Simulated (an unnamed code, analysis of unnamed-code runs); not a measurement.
# Migration in BaCd2P2 (P-3m1): V_Cd hop (3.2 Å), charge −2, part 2 of 3

Aim: the barrier of one jump in BaCd2P2 (P-3m1) at charge −2: V_Cd hop (3.2 Å). The model is a cell of 40 host atoms with 1 Cd taken out; Cd is the atom that moves.

unnamed code; plane-wave PAW DFT, PBEsol; nudged elastic band between two relaxed defect structures at fixed charge in a uniform background.

So far: Starting point; Relaxation of the start point, charge −2.

## (3) Relaxation of the end point, charge −2

Level of this step: plane-wave PAW DFT, PBEsol; relaxation of all atoms of a defect supercell at fixed charge in a uniform background (unnamed code).

The end point is relaxed in the same cell and settings, so that the two energies compare. Atoms more than 3.2 Å from the middle of the hop start where the first relaxation left them, the nearer ones on or close to their ideal places, with small random displacements.

File qm2.end/input.yaml:

```yaml
crystal:
  lattice:
    - [8.73635088, 6.0e-08, 0.0]
    - [-4.36817549, 7.56590177, 0.0]
    - [0.0, 0.0, 14.93468606]
  atoms:
    - { symbol: Ba, position: [-0.00054352, 0.00105307, -0.00763624] }
    - { symbol: Cd, position: [0.33269151, 0.16561361, 0.18246634] }
[... 5 atom lines left out ...]
    - { symbol: Cd, position: [0.17685316, 0.35551122, 0.80731763] }
[... 1 atom line left out ...]
    - { symbol: P, position: [0.17046445, 0.34238606, 0.63288194] }
[... 6 atom lines left out ...]
    - { symbol: Cd, position: [0.17661596, 0.82420199, 0.8075078] }
    - { symbol: P, position: [0.33333333, 0.66666667, 0.86741517] }
    - { symbol: P, position: [0.16313744, 0.83482133, 0.63267991] }
[... 5 atom lines left out ...]
    - { symbol: Ba, position: [0.49651098, -0.00808729, 0.507195] }
    - { symbol: Cd, position: [0.83896628, 0.15910092, 0.67845377] }
[... 1 atom line left out ...]
    - { symbol: P, position: [0.83709241, 0.16357044, 0.86202575] }
[... 7 atom lines left out ...]
    - { symbol: Cd, position: [0.83493888, 0.6745397, 0.67931622] }
    - { symbol: Cd, position: [0.333333, 0.666667, 0.684844] }
    - { symbol: P, position: [0.83685214, 0.66738887, 0.86260138] }
    - { symbol: P, position: [0.66666667, 0.83333333, 0.63258483] }
total_charge: -2
basis:
  ecutwfc: 420
  xc_grid: 2
hamiltonian:
  xc: pbesol
kpoints:
  mp_grid: { grid: [1, 1, 1], shift: [0.25, 0.25, 0.25] }
scf:
  occupations: { method: fixed }
  max_iter: 100
output:
  forces: true
relax:
  f_tol: 0.015
  max_steps: 70
  random_displacement: { amplitude: 0.01, seed: 8587 }
```

Started as:

```bash
$ dft run input.yaml --threads 4 --pin off --max-ram 7536MiB --backend cpu --events-out ev --progress --plain --runs-dir out
```

Numbers of over 12 decimals in the logs are rounded to 6 here.

The program printed:

```text
[...]
Crystal: 39 atoms, lattice volume = 987.158 Å³
Basis set: ecut = 420 eV, 19339 PW (Γ), exchange–correlation on 120×120×200 points (8 copies of the dense FFT grid, shifted against one another)
Bands: 278, of which v1, the nominal top of the filled ones, is band 231 counted from 1 (230 counted from 0)
Symmetry: 1 space group operations
k-points: 1
[...]
SCF iter   1: F=—  HF=-181510.692585 eV  |F-HF|=—  |Δ(HF+E_count)|=         —  Δρ=2.38e-2  dr2=8.68e0  ethr=1.77e-3  ⟨swp⟩=7.0  Hψ=1070  notcnv=0  defer=44
[...]
SCF iter   8: F=-181508.386011 eV  HF=-181508.386011 eV  |F-HF|=1.72e-7  |Δ(HF+E_count)|=   1.49e-5  Δρ=1.15e-5  dr2=2.19e-6  ethr=1.22e-9  ⟨swp⟩=6.0  Hψ=1210  notcnv=0
SCF 1 converged in 8 iterations: F = -181508.386011 eV  dr2 = 2.19e-6
[...]
- { symbol: P, position: [0.164918, 0.835139, 0.132129] }
    - { symbol: Ba, position: [0.000644, 0.499018, 0.505397] }
    - { symbol: Cd, position: [0.165481, 0.825453, 0.818526] }
    - { symbol: P, position: [0.345452, 0.672713, 0.864675] }
    - { symbol: P, position: [0.163468, 0.832571, 0.635090] }
    - { symbol: Ba, position: [0.501014, 0.001028, -0.006783] }
    - { symbol: Cd, position: [0.834391, 0.167359, 0.179962] }
[...]
- { symbol: Ba, position: [0.500716, 0.000101, 0.502368] }
[...]
- { symbol: Ba, position: [0.503854, 0.508356, -0.009253] }
    - { symbol: Cd, position: [0.833860, 0.666054, 0.179881] }
    - { symbol: Cd, position: [0.667453, 0.834578, 0.316676] }
    - { symbol: P, position: [0.836444, 0.665411, 0.364225] }
    - { symbol: P, position: [0.664870, 0.834975, 0.133842] }
    - { symbol: Ba, position: [0.500981, 0.498970, 0.501909] }
    - { symbol: Cd, position: [0.823517, 0.675854, 0.690311] }
    - { symbol: Cd, position: [0.355117, 0.676342, 0.690105] }
    - { symbol: P, position: [0.837190, 0.665221, 0.865134] }
    - { symbol: P, position: [0.665715, 0.834330, 0.623298] }
[key lines of the parts left out:]
SCF converged after 7 iterations
Free energy (F): -181509.179312 eV
Fermi energy:    9.160612 eV
```

Run time: 26 s. Hardware: 4 threads of AMD EPYC 9R45, shared host; peak memory 1.7 GiB.

Step by step:

```tsv
step	energy less that of the first step (eV)	largest force component (eV/Å)
1	0.0000	1.0503
2	-0.7200	0.2710
3	-0.6572	0.6833
4	-0.6993	0.2576
5	-0.7916	0.0359
6	-0.7933	0.0116
```

Relaxation steps 3, 4 were tried and not accepted.

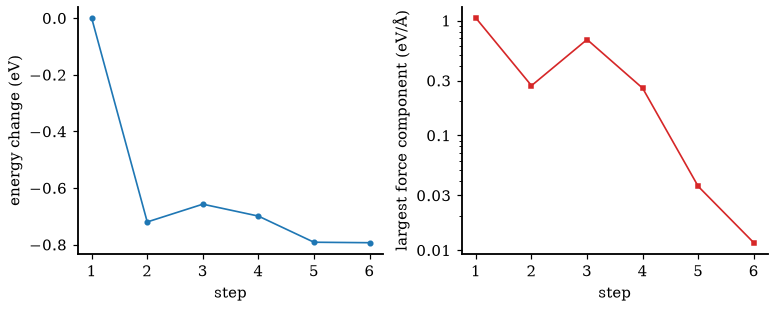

Energy and largest force along the relaxation.

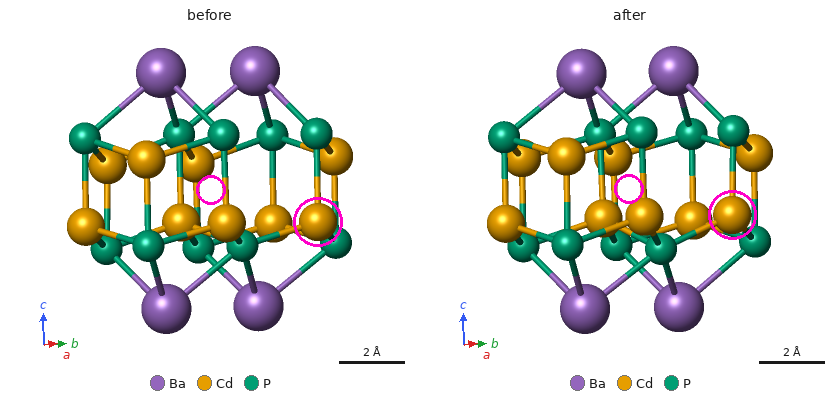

Before and after: the atoms that start within 5 Å of the centre. Cd26, which moves most, is ringed if it is among them. A ring with no atom in it marks the middle of the ideal hop.

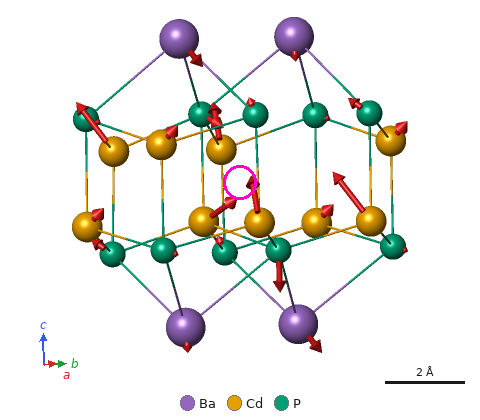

Displacements in the relaxation from the typed sites near the centre, exaggerated, the mean shift taken out; the longest in the cell stands for 0.22 Å. A ring marks the middle of the ideal hop wherever no atom is near it.

The atoms that moved most (Å, from the sites as typed, ahead of the random displacement, the mean shift of all atoms taken out):

```tsv
atom	dx	dy	dz	length
Cd26	-0.076	-0.113	0.177	0.224
Cd8	-0.075	-0.110	0.177	0.222
Cd36	-0.107	0.009	0.163	0.195
Cd17	-0.104	0.009	0.163	0.193
Cd37	0.147	0.072	0.077	0.181
P39	-0.014	0.007	-0.140	0.141
P18	0.078	0.045	-0.042	0.100
Ba25	0.000	0.061	-0.074	0.096
```

Neighbours of Cd37 at the end:

```tsv
atom	distance (Å)
P39	2.553
P18	2.608
P10	2.704
P19	2.762
Cd8	3.195
Cd17	3.206
Ba25	3.726
Ba35	3.728
```

This step gave:

| Quantity | Value |
| --- | --- |
| free energy | -181509.1793 eV |
| r.m.s. move of the farther half of the atoms | 0.05266 Å |
| largest move from the ideal geometry of this structure, a common shift of the far atoms taken out | 0.2154 Å |

The relaxation gained 0.793 eV and ended with a largest force component of 0.012 eV/Å. The end lies within 1 meV of the start.

[end of part 2 of 3]

[Logs are printed without paths, hosts, clocks, repeated set-up lines and the standing remarks that a program may print on its own settings, such as how far it seeks lower states.]

[Hosts, paths, dates, database ids (printed as entryN), source tags and the programs' standing remarks are cut or masked in the printed files.]
